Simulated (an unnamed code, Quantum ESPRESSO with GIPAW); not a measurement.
# KAsF6: NMR parameters from first principles

Aim: the magnetic shielding tensor of every site in KAsF6 and the field gradients at its nuclei.

Method: DFT, PBE, plane-wave PAW (pslibrary 1.0.0 recipes), scalar-relativistic, GIPAW; a patched development version of the program, in Quantum ESPRESSO with GIPAW 8.0dev (patched build).

## 1. Set-up

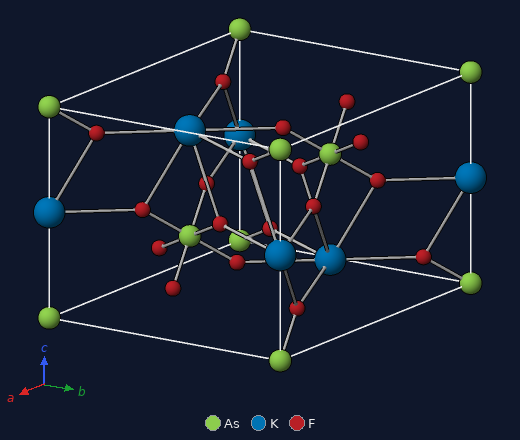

The cell as given, from a free direction (arsenic green, potassium blue, fluorine red). This picture shows the conventional cell, with its axes. Bonds to atoms that aren't drawn are left out. Some periodic images of atoms are drawn too.

The cell is an entry of the Crystallography Open Database; it need not be the form that is stable at ambient conditions.

This structure had its atoms relaxed beforehand (DFT, PBE, plane-wave PAW, default files (PAW set soft_2), scalar-relativistic, the unnamed code), starting from the database entry, since shieldings follow bond lengths closely.

## 2. The SCF step

The shielding is a linear response of the occupied states, which this run provides. It is converged far beyond what an energy needs, since the response uses the wavefunctions themselves. No empty states are asked for: the response is solved without them. The mesh has a spacing of 0.44 Å⁻¹ at most. The PAW files were made with ld1.x from the pslibrary 1.0.0 recipes, with GIPAW reconstruction switched on.

Contents of scf.in:

```
&control
  calculation = 'scf'
  prefix = 'x'
  outdir = './tmp/'
  pseudo_dir = './'
/
&system
  ibrav = 0
  nat = 8
  ntyp = 3
  ecutwfc = 55
  ecutrho = 330
  nbnd = 28
/
&electrons
  conv_thr = 1.0d-10
  mixing_beta = 0.7
  electron_maxstep = 100
/
ATOMIC_SPECIES
  As 74.922 As.pbe-n-kjpaw_psl.1.0.0-gipaw.UPF
  K 39.098 K.pbe-spn-kjpaw_psl.1.0.0-gipaw.UPF
  F 18.998 F.pbe-n-kjpaw_psl.1.0.0-gipaw.UPF
CELL_PARAMETERS angstrom
  3.67600000 2.12233959 2.41166667
  -3.67600000 2.12233959 2.41166667
  0.00000000 -4.24467918 2.41166667
ATOMIC_POSITIONS crystal
  As -0.00000000 -0.00000000 -0.00000000
  K 0.50000000 0.50000000 0.50000000
  F 0.74491895 0.08099086 0.74491895
  F 0.74491895 0.74491895 0.08099086
  F 0.08099086 0.74491895 0.74491895
  F 0.25508105 0.91900914 0.25508105
  F 0.91900914 0.25508105 0.25508105
  F 0.25508105 0.25508105 0.91900914
K_POINTS automatic
  3 3 3 0 0 0
```

Command:

```
$ mpirun -np 4 pw.x -nk 4 -in scf.in > scf.out
```

The program printed:

```text
using ibrav=0 with symmetry is DISCOURAGED, use correct ibrav instead

     bravais-lattice index     =            0
     lattice parameter (alat)  =       9.2255  a.u.
     unit-cell volume          =     761.8255 (a.u.)^3
     number of atoms/cell      =            8
     number of atomic types    =            3
     number of electrons       =        56.00
     number of Kohn-Sham states=           28
     kinetic-energy cutoff     =      55.0000  Ry
     charge density cutoff     =     330.0000  Ry
     scf convergence threshold =      1.0E-10
     mixing beta               =       0.7000
     number of iterations used =            8  plain     mixing
     Exchange-correlation= SLA-PW-PBX-PBC
                           (   1   4   3   4   0   0   0)
[...]
As                5.00    74.92200     As( 1.00)
     K                 9.00    39.09800     K ( 1.00)
     F                 7.00    18.99800     F ( 1.00)

     12 Sym. Ops., with inversion, found
[...]
number of k points=     6
[...]
Dense  grid:    77175 G-vectors     FFT dimensions: (  54,  54,  54)

     Smooth grid:    41997 G-vectors     FFT dimensions: (  45,  45,  45)

     Check: negative core charge=   -0.000002

     Initial potential from superposition of free atoms

     starting charge      55.9809, renormalised to      56.0000
     Starting wfcs are   36 randomized atomic wfcs

     Self-consistent Calculation

     iteration #  1     ecut=    55.00 Ry     beta= 0.70
     Davidson diagonalization with overlap
     ethr =  1.00E-02,  avg # of iterations =  2.0

     total energy              =    -645.08603534 Ry
     estimated scf accuracy    <       1.08489298 Ry

     iteration #  2     ecut=    55.00 Ry     beta= 0.70
     Davidson diagonalization with overlap
     ethr =  1.94E-03,  avg # of iterations =  3.0

     total energy              =    -645.44160871 Ry
     estimated scf accuracy    <       0.89707080 Ry

     iteration #  3     ecut=    55.00 Ry     beta= 0.70
     Davidson diagonalization with overlap
     ethr =  1.60E-03,  avg # of iterations =  2.2

     total energy              =    -645.58638013 Ry
     estimated scf accuracy    <       0.01468017 Ry

[...]
total energy              =    -645.59954426 Ry
[...]
iteration # 12     ecut=    55.00 Ry     beta= 0.70
     Davidson diagonalization with overlap
     ethr =  4.44E-12,  avg # of iterations =  3.0

     total energy              =    -645.59954426 Ry
     estimated scf accuracy    <          4.1E-10 Ry

     iteration # 13     ecut=    55.00 Ry     beta= 0.70
     Davidson diagonalization with overlap
     ethr =  7.31E-13,  avg # of iterations =  3.0

     End of self-consistent calculation
     [one-electron energies left out]

!    total energy              =    -645.59954426 Ry
     total all-electron energy =     -6925.281951 Ry
     estimated scf accuracy    <          1.5E-12 Ry

     The total energy is the sum of the following terms:
     one-electron contribution =    -176.11099209 Ry
     hartree contribution      =     119.92528323 Ry
     xc contribution           =     -80.49470876 Ry
     ewald contribution        =    -230.45258706 Ry
     one-center paw contrib.   =    -278.46653957 Ry

     convergence has been achieved in  13 iterations
[...]
JOB DONE.
```

It converged in 13 cycles to an estimated accuracy of 2e-12 Ry, on 6 irreducible k-points.

## 3. GIPAW: job nmr

The job finds the current that a weak uniform field induces (applied as a long wave, q_gipaw) and the field that this current makes at each nucleus. On atoms with p or d valence electrons much of the paramagnetic part arises close to the nucleus, where the PAW partial waves rebuild the true states. pawproj makes the reconstruction use the PAW data sets' own projectors.

Contents of nmr.in:

```
&inputgipaw
  job = 'nmr'
  prefix = 'x'
  tmp_dir = './tmp/'
  restart_mode = 'from_scratch'
  verbosity = 'low'
  q_gipaw = 0.01
  spline_ps = .true.
  conv_threshold = 1.0d-14
  use_nmr_macroscopic_shape = .true.
  pawproj(1) = .true.
  pawproj(2) = .true.
  pawproj(3) = .true.
/
```

Command:

```
$ mpirun -np 4 gipaw.x -nk 2 -in nmr.in > nmr.out
```

The program printed:

```text
[banner, memory and clock lines left out]
[a note of our patched build left out]

     Parallelizing q-star over 1 images

     IMPORTANT: XC functional enforced from input :
     Exchange-correlation= PBE
                           (   1   4   3   4   0   0   0)
     Any further DFT definition will be discarded
     Please, verify this is what you really want

     Check: negative core charge=   -0.000002
[...]
projs nearly linearly dependent: l=0  n1,n2= 1, 2  s=  0.99569307
[...]
projs nearly linearly dependent: l=0  n1,n2= 1, 2  s=  0.99585241
[...]
WARNING: some symmetry operations do not permute x, y and z, so the susceptibility and the shape term are
     wrong: all shieldings move alike (in wurtzite BN nosym gave 13 and 6 ppm more at 3 and 6 points an axis).
     Run pw.x with nosym, and raise the mesh until the susceptibility stays

     alpha_pv=     50.6670 eV

     spline_ps is .false., expect some extrapolation errors

     q-space interpolation up to    66.00 Rydberg

     GIPAW job: nmr
     NMR macroscopic correction: yes
             0.6667          0.0000          0.0000
             0.0000          0.6667          0.0000
             0.0000          0.0000          0.6667
[...]
Computing the magnetic susceptibility     isolve=0    ethr=  0.1000E-13
     Starting from scratch
     k-point #    1 of     3      pool #  1
[...]
End of magnetic susceptibility calculation

     f-sum rule (1st term):
           -49.0023          0.0000          0.0000
             0.0000        -49.0023         -0.0000
             0.0000         -0.0000        -49.0231

     f-sum rule (2nd term):
            -2.3852          0.0000          0.0000
            -0.0000         -2.3852          0.0000
             0.0000         -0.0000         -2.3634

     f-sum rule (should be   -51.3656):
           -51.3875          0.0000          0.0000
             0.0000        -51.3875         -0.0000
             0.0000         -0.0000        -51.3865

[... susceptibilities left out ...]
     Contributions to the NMR chemical shifts: -------------------------------

     Macroscopic shape contribution in ppm:                    7.73
             7.7621         -0.0000         -0.0000
            -0.0000          7.7621          0.0000
            -0.0000         -0.0000          7.6806

     Core contribution in ppm:

     Atom  1  As  pos: (  0.000000  0.000000 -0.000000)  core sigma:        2879.64
     Atom  2  K   pos: (  0.000000  0.000000  0.740995)  core sigma:        1193.41
     Atom  3  F   pos: (  0.499923 -0.288631  0.775984)  core sigma:         306.42
     Atom  4  F   pos: (  0.000000  0.577261  0.775984)  core sigma:         306.42
     Atom  5  F   pos: ( -0.499923 -0.288631  0.775984)  core sigma:         306.42
     Atom  6  F   pos: ( -0.499923  0.288631  0.706006)  core sigma:         306.42
     Atom  7  F   pos: (  0.499923  0.288631  0.706006)  core sigma:         306.42
     Atom  8  F   pos: (  0.000000 -0.577261  0.706006)  core sigma:         306.42

     Bare contribution in ppm:

     Atom  1  As  pos: (  0.000000  0.000000 -0.000000)  bare sigma:         -16.86
[...]
Atom  2  K   pos: (  0.000000  0.000000  0.740995)  bare sigma:         127.27
[...]
Atom  3  F   pos: (  0.499923 -0.288631  0.775984)  bare sigma:          61.41
[...]
Atom  4  F   pos: (  0.000000  0.577261  0.775984)  bare sigma:          61.41
[...]
Atom  5  F   pos: ( -0.499923 -0.288631  0.775984)  bare sigma:          61.41
[...]
Atom  6  F   pos: ( -0.499923  0.288631  0.706006)  bare sigma:          61.41
[...]
Atom  7  F   pos: (  0.499923  0.288631  0.706006)  bare sigma:          61.41
[...]
Atom  8  F   pos: (  0.000000 -0.577261  0.706006)  bare sigma:          61.41
[...]
Diamagnetic contribution in ppm:

     Atom  1  As  pos: (  0.000000  0.000000 -0.000000)  dia sigma:          -3.91
[...]
Atom  2  K   pos: (  0.000000  0.000000  0.740995)  dia sigma:          -4.05
[...]
Atom  3  F   pos: (  0.499923 -0.288631  0.775984)  dia sigma:          42.71
[...]
Atom  4  F   pos: (  0.000000  0.577261  0.775984)  dia sigma:          42.71
[...]
Atom  5  F   pos: ( -0.499923 -0.288631  0.775984)  dia sigma:          42.71
[...]
Atom  6  F   pos: ( -0.499923  0.288631  0.706006)  dia sigma:          42.71
[...]
Atom  7  F   pos: (  0.499923  0.288631  0.706006)  dia sigma:          42.71
[...]
Atom  8  F   pos: (  0.000000 -0.577261  0.706006)  dia sigma:          42.71
[...]
Paramagnetic contribution in ppm:

     Atom  1  As  pos: (  0.000000  0.000000 -0.000000)  para sigma:       -1420.38
[...]
Atom  2  K   pos: (  0.000000  0.000000  0.740995)  para sigma:        -179.91
[...]
Atom  3  F   pos: (  0.499923 -0.288631  0.775984)  para sigma:          67.92
[...]
Atom  4  F   pos: (  0.000000  0.577261  0.775984)  para sigma:          67.92
[...]
Atom  5  F   pos: ( -0.499923 -0.288631  0.775984)  para sigma:          67.92
[...]
Atom  6  F   pos: ( -0.499923  0.288631  0.706006)  para sigma:          67.92
[...]
Atom  7  F   pos: (  0.499923  0.288631  0.706006)  para sigma:          67.92
[...]
Atom  8  F   pos: (  0.000000 -0.577261  0.706006)  para sigma:          67.92
[...]
Paramagnetic US occ-occ contribution in ppm:

     Atom  1  As  pos: (  0.000000  0.000000 -0.000000)  para_oo sigma:          -6.88
[...]
Atom  2  K   pos: (  0.000000  0.000000  0.740995)  para_oo sigma:          -0.77
[...]
Atom  3  F   pos: (  0.499923 -0.288631  0.775984)  para_oo sigma:          -2.11
[...]
Atom  4  F   pos: (  0.000000  0.577261  0.775984)  para_oo sigma:          -2.11
[...]
Atom  5  F   pos: ( -0.499923 -0.288631  0.775984)  para_oo sigma:          -2.11
[...]
Atom  6  F   pos: ( -0.499923  0.288631  0.706006)  para_oo sigma:          -2.11
[...]
Atom  7  F   pos: (  0.499923  0.288631  0.706006)  para_oo sigma:          -2.11
[...]
Atom  8  F   pos: (  0.000000 -0.577261  0.706006)  para_oo sigma:          -2.11
[...]
Paramagnetic US L_R Q_R contribution in ppm:

     Atom  1  As  pos: (  0.000000  0.000000 -0.000000)  para_lq sigma:         100.24
[...]
Atom  2  K   pos: (  0.000000  0.000000  0.740995)  para_lq sigma:         107.62
[...]
Atom  3  F   pos: (  0.499923 -0.288631  0.775984)  para_lq sigma:        -341.91
[...]
Atom  4  F   pos: (  0.000000  0.577261  0.775984)  para_lq sigma:        -341.91
[...]
Atom  5  F   pos: ( -0.499923 -0.288631  0.775984)  para_lq sigma:        -341.91
[...]
Atom  6  F   pos: ( -0.499923  0.288631  0.706006)  para_lq sigma:        -341.91
[...]
Atom  7  F   pos: (  0.499923  0.288631  0.706006)  para_lq sigma:        -341.91
[...]
Atom  8  F   pos: (  0.000000 -0.577261  0.706006)  para_lq sigma:        -341.91
[...]
Total NMR chemical shifts in ppm: ---------------------------------------
     (adopting the Simpson convention for anisotropy and asymmetry)-----------

     Atom  1  As  pos: (  0.000000  0.000000 -0.000000)  Total sigma:        1539.59
          1540.4434         -0.0000         -0.0000
            -0.0000       1540.4434         -0.0000
            -0.0000         -0.0000       1537.8950

     As      1    anisotropy:     -2.55    eta:    0.0000
[...]
Atom  2  K   pos: (  0.000000  0.000000  0.740995)  Total sigma:        1251.29
          1249.1991         -0.0000          0.0000
             0.0000       1249.1991         -0.0000
             0.0000         -0.0000       1255.4704

     K       2    anisotropy:      6.27    eta:    0.0000
[...]
Atom  3  F   pos: (  0.499923 -0.288631  0.775984)  Total sigma:         142.17
           194.5792        -93.6093        132.1131
           -93.6093         86.4885        -76.2756
           132.2768        -76.3701        145.4401

     F       3    anisotropy:    323.99    eta:    0.0160
[...]
Atom  4  F   pos: (  0.000000  0.577261  0.775984)  Total sigma:         142.17
[... its tensor is left out ...]
     Atom  5  F   pos: ( -0.499923 -0.288631  0.775984)  Total sigma:         142.17
[... its tensor is left out ...]
     Atom  6  F   pos: ( -0.499923  0.288631  0.706006)  Total sigma:         142.17
[... its tensor is left out ...]
     Atom  7  F   pos: (  0.499923  0.288631  0.706006)  Total sigma:         142.17
[... its tensor is left out ...]
     Atom  8  F   pos: (  0.000000 -0.577261  0.706006)  Total sigma:         142.17
[... its tensor is left out ...]
```

The f-sum rule is met to 0.022 of 51.4 (0.04 %). Converged shieldings require that this miss be small, but a small miss does not prove them. gipaw.x warns that with these symmetry operations the susceptibility and the shape term are unreliable; the other terms are not touched.

From the symmetric part of each tensor, with principal values σ11 ≤ σ22 ≤ σ33: σ_iso is their mean, the span is σ33 − σ11 and the skew 3(σ_iso − σ22)/span. (gipaw.x prints an anisotropy in another convention.)

```
site  atom no.  atoms in cell  σ_iso (ppm)  span (ppm)   skew
  As         1              1         1532           2  -1.00
   K         2              1       1243.6         6.4   1.00
   F         3              6        134.4       325.7   0.98
```

The printed totals hold a macroscopic shape term of 7.7 ppm, which is taken off the shieldings here and below (some reference lines add a sphere's term back, as they say). It is the term of a spherical sample, from the valence susceptibility, a rough estimate, since the susceptibility converges slowly and lacks part of the PAW terms, above all in hexagonal and trigonal cells. Differences within the crystal don't depend on it, but shieldings of different compounds can't be compared to better than a few ppm without it.

An axis of order three or more runs through As and K, so two principal values coincide and the skew is ±1. In this run the largest span is that of F (site symmetry m), with principal values 24.7, 28.2 and 350.4 ppm. On F the most shielded direction lies along its short bond to As: a field along the bond can't mix the bonding orbital with those across it, so the paramagnetic term is smallest there.

How the isotropic values are made up (ppm). The core part is that of the free atom's core; bare is the current of the smooth valence states; the last two are what the PAW spheres add to the diamagnetic and the paramagnetic current:

```
site    core   bare  reconstruction, dia  reconstruction, para
  As  2879.6  -16.9                 -3.9               -1327.0
   K  1193.4  127.3                 -4.1                 -73.1
   F   306.4   61.4                 42.7                -276.1
```

## 4. Electric field gradients

39K and 75As have a quadrupole moment, which couples to the field gradient and broadens the lines. The gradient is a property of the ground-state density and needs no response; it is taken from a second code that counts the whole PAW charge. C_Q = eQV_zz/h, with Q = 0.0603 barn for 39K, 0.311 barn for 75As.

This step: DFT, PBE, plane-wave PAW, default files (PAW set soft_2), scalar-relativistic, field gradients (unnamed code), on the same atoms.

Contents of input.yaml:

```yaml
crystal:
  lattice:
    - [3.676, 2.1223395895, 2.4116666667]
    - [-3.676, 2.1223395895, 2.4116666667]
    - [0.0, -4.2446791791, 2.4116666667]
  atoms:
    - { symbol: As, position: [0.0, 0.0, 0.0] }
    - { symbol: K, position: [0.5, 0.5, 0.5] }
    - { symbol: F, position: [0.7449189542, 0.0809908608, 0.7449189542] }
    - { symbol: F, position: [0.7449189542, 0.7449189542, 0.0809908608] }
    - { symbol: F, position: [0.0809908608, 0.7449189542, 0.7449189542] }
    - { symbol: F, position: [0.2550810458, 0.9190091392, 0.2550810458] }
    - { symbol: F, position: [0.9190091392, 0.2550810458, 0.2550810458] }
    - { symbol: F, position: [0.2550810458, 0.2550810458, 0.9190091392] }
kpoints:
  mp_grid: { grid: [4, 4, 4] }
scf:
  occupations: { method: fixed }
hamiltonian:
  xc: pbe
output:
  forces: false
  stress: false
  efg: { quadrupole_moments_barn: { As: 0.311, K: 0.0603 } }
```

Command:

```
$ dft run input.yaml --threads 4 --pin off --max-ram 8192MiB --backend cpu --events-out ev --progress --plain --runs-dir out
```

The program printed:

```text
[... set-up, SCF cycles and energies left out ...]
--- PAW observables at the nuclei: V_zz in 10²¹ V/m², potentials from the cell's mean, atoms counted from 1 ---
  atom   1  As V_zz =    -0.389754   η = 0.0000   by run symmetry: allowed   C_q = -2.9309 MHz
  atom   2  K  V_zz =    +0.626801   η = 0.0000   by run symmetry: allowed   C_q = +0.9139 MHz
  atom   3  F  V_zz =   +19.946415   η = 0.0928   by run symmetry: allowed
  atom   4  F  V_zz =   +19.946415   η = 0.0928   by run symmetry: allowed
  atom   5  F  V_zz =   +19.946415   η = 0.0928   by run symmetry: allowed
  atom   6  F  V_zz =   +19.946415   η = 0.0928   by run symmetry: allowed
  atom   7  F  V_zz =   +19.946415   η = 0.0928   by run symmetry: allowed
  atom   8  F  V_zz =   +19.946415   η = 0.0928   by run symmetry: allowed
[the lines on potentials at the nuclei are left out]
```

The job ended after 5.3 s (4 threads; peak memory 0.52 GiB).

The same from gipaw.x, job efg, which warns that it leaves out the neighbours' augmentation charge. V_zz in 10²¹ V/m²:

```
site  unnamed  gipaw.x  η_Q, first  η_Q, second
  As  -0.390   -0.411        0.00         0.00
   K   0.627    0.653        0.00         0.00
   F  19.946   20.864        0.09         0.07
```

Gradients over 0.05 agree within 6 %.

Among nuclei of half-integer spin the second-order effect is largest for 39K on K (spin 3/2, C_Q 0.91 MHz): at 9.4 T it moves the centre of gravity of the MAS line by -60 ppm from δ_iso, and by a quarter of that at twice the field, by δ_Q = −(3/40)(C_Q/ν0)²(1 + η²/3)[I(I+1) − 3/4]/[I²(2I−1)²] × 10⁶ ppm with ν0 = 18.7 MHz.

(Continued in part 2 of 2.)

[Banner, clock, file and message-heading lines were taken out of the pw.x and gipaw.x logs.]

[Logs are printed without paths, hosts, clocks, repeated set-up lines and the standing remarks that a program may print on its own settings, such as how far it seeks lower states.]

[Hosts, paths, dates, database ids (printed as entryN), source tags and the programs' standing remarks are cut or masked in the printed files.]

[Where no reference line passes its bar on scatter, no shift is given, so a measured shift of this compound may stand uncompared.]
